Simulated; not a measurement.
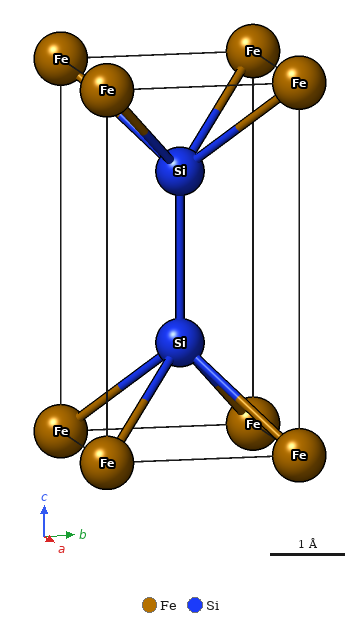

Fig. 1: The input geometry (ball-and-stick view of the cell of the calculation, seen slightly off an axis). Near neighbours in the crystal (not all of them lie inside the picture): Fe has 8 Si at 2.35 Å; Si has 4 Fe at 2.35 Å and 1 Si at 2.36 Å.

**FeSi2: single-point calculation**

- system: FeSi2 (P4/mmm, 3 atoms in the cell)
- method: DFT PBE, scalar-relativistic, plane waves, PAW, spin-polarised

The structure derives from an entry of the Crystallography Open Database. Figures and captions count atoms from 1; the log counts them from 0 in places.

Input file:
```yaml
crystal:
  lattice:
    - [2.6840006401, 0.0, 0.0]
    - [0.0, 2.6840006401, 0.0]
    - [0.0, 0.0, 5.1280012231]
  atoms:
    - { symbol: Fe, position: [0.0, 0.0, 0.0], spin: 2.5 }
    - { symbol: Si, position: [0.5, 0.5, 0.27] }
    - { symbol: Si, position: [0.5, 0.5, 0.73] }
basis:
  ecutwfc: 420
  ecutrho_ratio: 4
kpoints:
  mp_grid: { grid: [12, 12, 8] }
hamiltonian:
  xc: pbe
scf:
  occupations: { method: gaussian, width: 0.05 }
output:
  forces: true
  stress: true
  eigenvalues: true
  populations: true
magnetization:
  spin_polarized: true
```

Machine: 4 threads of Arm Neoverse V2, 128 GiB of memory available, shared host.

Command:
```bash
dft run input.yaml --threads 4 --pin off --max-ram 9216MiB --backend cpu --events-out ev --progress --plain --runs-dir out
```

The program's output:
```
Engine: dft, aarch64-unknown-linux-gnu
Pseudopotentials: kind: paw
Pseudopotential: Fe, paw, valence charge 16, recommended cutoff 420 eV (normal), Fe.paw
Pseudopotential: Si, paw, valence charge 4, recommended cutoff 420 eV (normal), Si.paw
Functional definition: PBE
  parameter kappa = 0.804
  parameter beta = 0.06672455060314922
  exchange = pbe_x(kappa = kappa, mu = beta*pi^2/3)
  correlation = pbe_c(beta = beta)
Crystal: 3 atoms, lattice volume = 36.941 Å³
Basis set: ecut = 420 eV, 741 PW (Γ), exchange–correlation on 36×36×72 points (8 copies of the dense FFT grid, shifted against one another)
Bands: 18, of which v1, the nominal top of the filled ones, is band 12 counted from 1 (11 counted from 0)
Symmetry: 16 space group operations
Space group: P4/mmm (ITA 123), of the structure as read, at distance tolerance 3.3e-5 Å
Magnetic group: BNS 123.339 (UNI 999), of the structure as read, at distance tolerance 3.3e-5 Å
k-points: 140 of 1152
Non-local potential: Fe, projectors of the file, l = 0: 3, l = 1: 2, l = 2: 3, l = 3: 1
Non-local potential: Si, projectors of the file, l = 0: 2, l = 1: 2, l = 2: 2
PAW form: soft (Blöchl's): semilocal exchange-correlation on the pseudo side does not see the compensation charge
PAW one-centre angular grid: Fe, 590 points (default); XC on 64 Gauss nodes
PAW one-centre angular grid: Si, 110 points (default); XC on 64 Gauss nodes
Initial density: superposition of atomic densities (chi_scale 0.1, normalization cell)
Starting moments: Σ|m| = 2.5 μB on 1 of 3 sites
Initial wavefunctions: pseudopotential atomic-orbital guess
Functional: x = pbe(κ = 0.804, μ = 0.2195149727645171), c = pbe(β = 0.06672455060314922)
SCF iter   1: F=—  HF=-5752.867127 eV  |F-HF|=—  |Δ(HF+E_count)|=         —  Δρ=1.73e-1 (↑1.73e-1 ↓1.04e-1)  dr2=2.30e0  dr2_m=6.09e0  M=0.173 μB ∫|m|=0.398 μB  β_m=0.30  ethr=3.10e-3  ⟨swp⟩=5.9  Hψ=25515  notcnv=0
Mixer restart at iter 1: flushing history
preconditioner: auto → none  [metal: Δε(μ)=0.007 eV  Ē_g=9.052 eV  σ=0.050 eV  W_gap=0.08  n_scr=8 (ndim 8)  ℏωp=24.4 eV  f_vac=0.000  D(μ)=1.01/eV (n_scr^D=2)  sad-step TF]
SCF iter   2: F=—  HF=-5751.832556 eV  |F-HF|=—  |Δ(HF+E_count)|=    1.03e0  Δρ=9.95e-2 (↑9.03e-2 ↓9.95e-2)  dr2=1.38e0  dr2_m=2.90e0  M=0.204 μB ∫|m|=0.408 μB  β_m=0.54  ethr=3.10e-3  ⟨swp⟩=2.3  Hψ=10387  notcnv=0  defer=388
SCF iter   3: F=—  HF=-5755.218607 eV  |F-HF|=—  |Δ(HF+E_count)|=    3.39e0  Δρ=1.26e-1 (↑1.26e-1 ↓4.69e-2)  dr2=1.17e1  dr2_m=5.78e-1  M=0.069 μB ∫|m|=0.203 μB  β_m=0.33  ethr=3.10e-3  ⟨swp⟩=3.9  Hψ=13285  notcnv=0  defer=410  recentre
SCF iter   4: F=—  HF=-5753.054708 eV  |F-HF|=—  |Δ(HF+E_count)|=    2.16e0  Δρ=2.53e-2 (↑2.38e-2 ↓2.53e-2)  dr2=8.57e-2  dr2_m=1.94e-1  M=0.154 μB ∫|m|=0.267 μB  β_m=0.38  ethr=3.10e-3  ⟨swp⟩=3.1  Hψ=12854  notcnv=0  defer=401
SCF iter   5: F=—  HF=-5753.225122 eV  |F-HF|=—  |Δ(HF+E_count)|=   1.70e-1  Δρ=5.46e-3 (↑1.19e-3 ↓5.46e-3)  dr2=1.05e-2  dr2_m=3.18e-3  M=0.106 μB ∫|m|=0.173 μB  β_m=0.69  ethr=3.57e-4  ⟨swp⟩=2.9  Hψ=9858  notcnv=0  defer=399
SCF iter   6: F=—  HF=-5753.235185 eV  |F-HF|=—  |Δ(HF+E_count)|=   1.01e-2  Δρ=1.32e-3 (↑1.32e-3 ↓1.16e-3)  dr2=5.97e-4  dr2_m=3.55e-4  M=0.072 μB ∫|m|=0.103 μB  β_m=0.77  ethr=4.38e-5  ⟨swp⟩=2.1  Hψ=8622  notcnv=0  defer=398
SCF iter   7: F=—  HF=-5753.236235 eV  |F-HF|=—  |Δ(HF+E_count)|=   1.05e-3  Δρ=9.87e-4 (↑9.87e-4 ↓3.84e-4)  dr2=5.64e-4  dr2_m=5.12e-5  M=0.069 μB ∫|m|=0.097 μB  β_m=0.89  ethr=2.49e-6  ⟨swp⟩=2.4  Hψ=8255  notcnv=0  defer=397
SCF iter   8: F=—  HF=-5753.236314 eV  |F-HF|=—  |Δ(HF+E_count)|=   7.94e-5  Δρ=5.01e-4 (↑5.01e-4 ↓3.20e-4)  dr2=2.38e-5  dr2_m=5.61e-5  M=0.067 μB ∫|m|=0.094 μB  β_m=0.94  ethr=2.35e-6  ⟨swp⟩=2.1  Hψ=6236  notcnv=0  defer=397
SCF iter   9: F=—  HF=-5753.236321 eV  |F-HF|=—  |Δ(HF+E_count)|=   7.06e-6  Δρ=1.97e-4 (↑1.97e-4 ↓1.19e-4)  dr2=2.79e-6  dr2_m=8.21e-6  M=0.064 μB ∫|m|=0.089 μB  β_m=0.97  ethr=9.93e-8  ⟨swp⟩=2.4  Hψ=7296  notcnv=0  defer=397
SCF iter  10: F=—  HF=-5753.236321 eV  |F-HF|=—  |Δ(HF+E_count)|=   3.44e-7  Δρ=2.37e-5 (↑8.32e-6 ↓2.37e-5)  dr2=1.66e-7  dr2_m=7.04e-8  M=0.063 μB ∫|m|=0.086 μB  β_m=0.95  ethr=1.16e-8  ⟨swp⟩=2.5  Hψ=8498  notcnv=0  defer=397
SCF iter  11: F=—  HF=-5753.236321 eV  |F-HF|=—  |Δ(HF+E_count)|=   3.89e-8  Δρ=1.22e-5 (↑1.22e-5 ↓3.16e-6)  dr2=4.45e-8  dr2_m=1.58e-8  M=0.062 μB ∫|m|=0.086 μB  β_m=0.92  ethr=6.92e-10  ⟨swp⟩=2.2  Hψ=7307  notcnv=0  defer=397
SCF iter  12: F=—  HF=-5753.236321 eV  |F-HF|=—  |Δ(HF+E_count)|=   4.70e-9  Δρ=1.15e-6 (↑6.18e-7 ↓1.15e-6)  dr2=1.56e-9  dr2_m=5.37e-11  M=0.062 μB ∫|m|=0.086 μB  β_m=0.86  ethr=1.85e-10  ⟨swp⟩=2.3  Hψ=6671  notcnv=0  defer=397
SCF iter  13: F=-5753.236321 eV  HF=-5753.236321 eV  |F-HF|=2.97e-10  |Δ(HF+E_count)|=  1.43e-10  Δρ=4.99e-7 (↑4.99e-7 ↓3.90e-7)  dr2=3.12e-10  dr2_m=1.98e-12  M=0.062 μB ∫|m|=0.086 μB  ethr=6.52e-12  ⟨swp⟩=6.8  Hψ=19028  notcnv=0
SCF 1 converged in 13 iterations: F = -5753.236321 eV  dr2 = 3.12e-10
  greatest PAW one-centre occupation: 1.000 electrons in one spin orbital (limit 2), on the Fe atom at site 0 (counted from 0), in its partial waves of l = 0
```

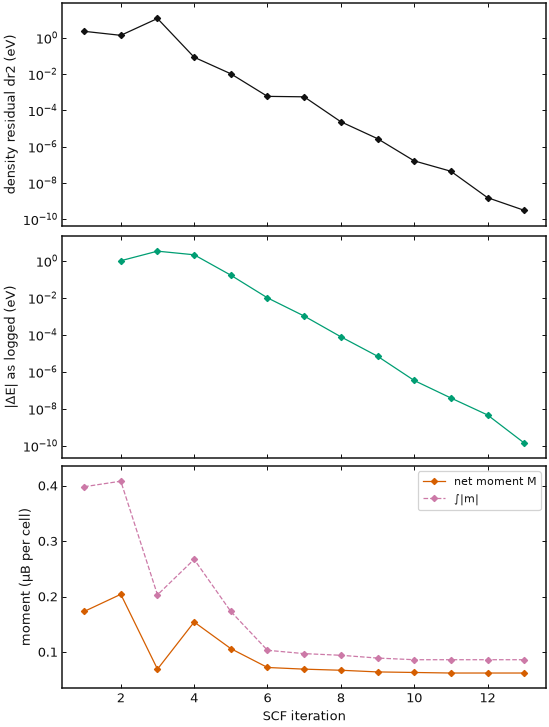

Fig. 2: Convergence of the self-consistent field: density residual dr2, size of the energy change and magnetic moment against the SCF iteration. The residual comes down, with one marked jump up, by a factor of about 8, at step 3. The net moment goes from 0.2 to 0.1 μB per cell.

```
SCF converged after 13 iterations
Magnetization: 0.0624 μB (12.0312 up, 11.9688 down)
Absolute magnetization: 0.0860 μB (∫|ρ↑−ρ↓|, with the PAW one-centre terms)
Spin contamination: 0.0010 ħ² per cell (⟨S²⟩ above its minimum at these occupations)
Per-site moments (μB) at R_I (Å): [(0.06950690568683737, 0.9690622417298119), (-0.0020805688702164662, 0.9690622417298119), (-0.0020805688702164346, 0.9690622417298119)]
Free energy (F): -5753.236321 eV
Harris-Foulkes:  -5753.236321 eV  (|F-HF|=2.97e-10)
Internal energy: -5753.235033 eV  (E = F + TS)
E sigma→0 (E₀):  -5753.235677 eV
Entropy (-TS):   -0.001288 eV (-0.429 meV/atom)
Fermi energy:    14.386941 eV
--- Per-component energies (eV) ---
  E_band       = -223.669273
  E_kinetic    = 447.962191
  E_local      = -3523.367455  (includes V_loc(G=0)·N_el)
  E_nonlocal   = 262.460163
  E_hartree    = 1571.724524
  E_xc         = -234.148064
  E_vxc        = -253.368857  (∫ρ·V_xc dr)
  E_paw        = -2389.763445  (= ΣΔE_a)
  E_vpaw       = -300.803783  (= ΣTr[D̂ρ^β])
  E_aug_tail   = 0.000808  (compensation charges beyond the density's cutoff)
  E_ewald      = -1888.103755
  E_smearing   = -0.001288  (= −TS)
  E_closure    = -0.000000  (closes the sum)
  Σ components = -5753.236321   (vs F -5753.236321, Δ=0.00e0)
--- Forces (eV/Å), atoms counted from 1 ---
  atom   1  Fe    -0.00000000     0.00000000     0.00000000
  atom   2  Si    -0.00000000     0.00000000     0.46540513
  atom   3  Si    -0.00000000     0.00000000    -0.46540513
  max |Σ_I F_I| component: 6.94e-18 eV/Å
--- Stress (GPa, compression-positive) ---
        4.237936       0.000000       0.000000
        0.000000       4.237936       0.000000
        0.000000       0.000000       2.310402
  P = ⅓ Tr σ = 3.5954 GPa (35.954 kbar)
--- Band table (eV; the first three rows and the last of 280) ---
  k-point 0 ↑: bands = ["-72.7821", "-38.9112", "-38.9112", "-38.7502", "0.3753", "5.1350", "6.3744", "10.7106", "12.6831", "12.8112", "12.8112", "13.6661", "18.9133", "18.9133", "20.7973", "21.5169", "22.3418", "22.4419"]
  k-point 1 ↑: bands = ["-72.7821", "-38.9112", "-38.9112", "-38.7502", "0.4620", "4.4268", "7.1733", "10.7133", "12.6464", "12.8047", "12.8047", "13.6662", "19.0120", "19.0120", "19.7982", "21.3278", "22.6457", "23.1005"]
  k-point 2 ↑: bands = ["-72.7821", "-38.9112", "-38.9112", "-38.7502", "0.7203", "3.4396", "8.4047", "10.7196", "12.5133", "12.7892", "12.7892", "13.6663", "18.3607", "19.2959", "19.2959", "21.0213", "22.4010", "22.4010"]
  k-point 139 ↓: bands = ["-72.6725", "-38.9318", "-38.9318", "-38.6717", "6.8426", "9.0612", "9.0612", "9.8536", "11.0062", "11.0062", "12.5898", "14.6401", "14.8061", "14.8061", "15.5726", "17.1730", "18.2731", "18.5713"]
--- Löwdin populations: 3 sites ---
  site symbol       q [e]    m [muB]
     0     Fe     15.8261     0.0707
     1     Si      3.9168    -0.0029
     2     Si      3.9168    -0.0029
  spilling = 0.014178 (of n_electrons = 24.000000)
```

File populations.tsv:
```
# site	symbol	l	j	q_up	q_dn
# orbitals = lowdin
# n_electrons = 24.000000
# spilling = 0.014178
0	Fe	0_3S	-	0.981068	0.981080
0	Fe	0_4S	-	0.238540	0.239055
0	Fe	1_3P	-	2.995658	2.995684
0	Fe	2_3D	-	3.733126	3.661862
1	Si	0_3S	-	0.595857	0.596685
1	Si	1_3P	-	1.361114	1.363172
2	Si	0_3S	-	0.595857	0.596685
2	Si	1_3P	-	1.361114	1.363172
```

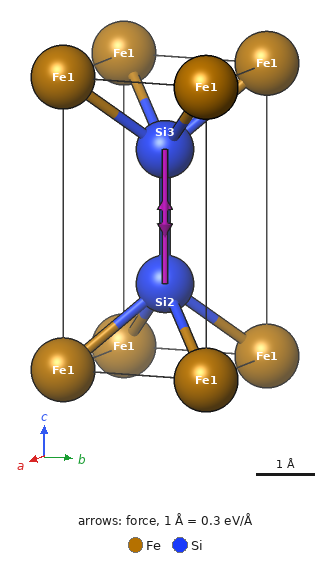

Fig. 3: Forces on the atoms as pink arrows (ball-and-stick view of the cell of the calculation, seen slightly off an axis; atoms are numbered from 1 in the order of the input). The largest act on Si2, Si3 (0.47 eV/Å). The geometry is not a stationary point of this energy.

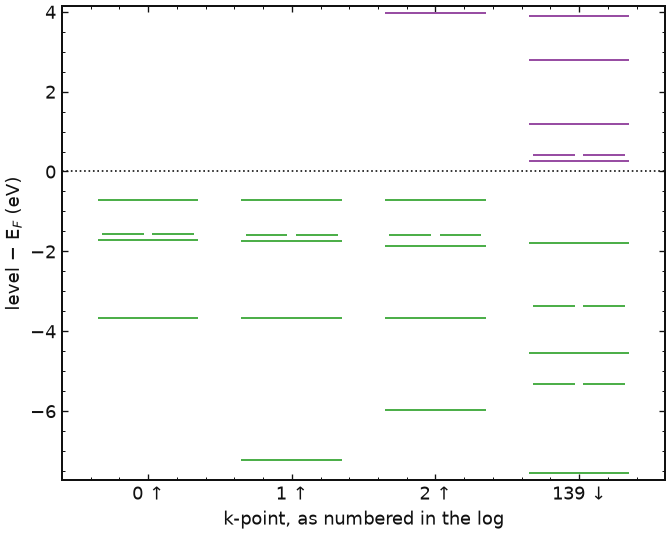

Fig. 4: Kohn–Sham levels near the Fermi level (dotted) at the few k-points that the log prints; levels within 0.02 eV of each other stand side by side. The system is metallic on the full mesh.

Key numbers:

- outcome: converged
- space group (tolerance 0.01 Å): P4/mmm (123)
- electrons treated: 24
- free energy: −5753.2363 eV
- Fermi energy: 14.387 eV
- gap on the k-point mesh: none (metallic)
- net moment of the cell: 0.06 μB
- integrated absolute moment: 0.09 μB
- pressure: 3.60 GPa
- largest force (length of the vector): 0.465 eV/Å
- wall time: 5.5 s (CPU time 20 s)
- peak memory: 0.44 GiB
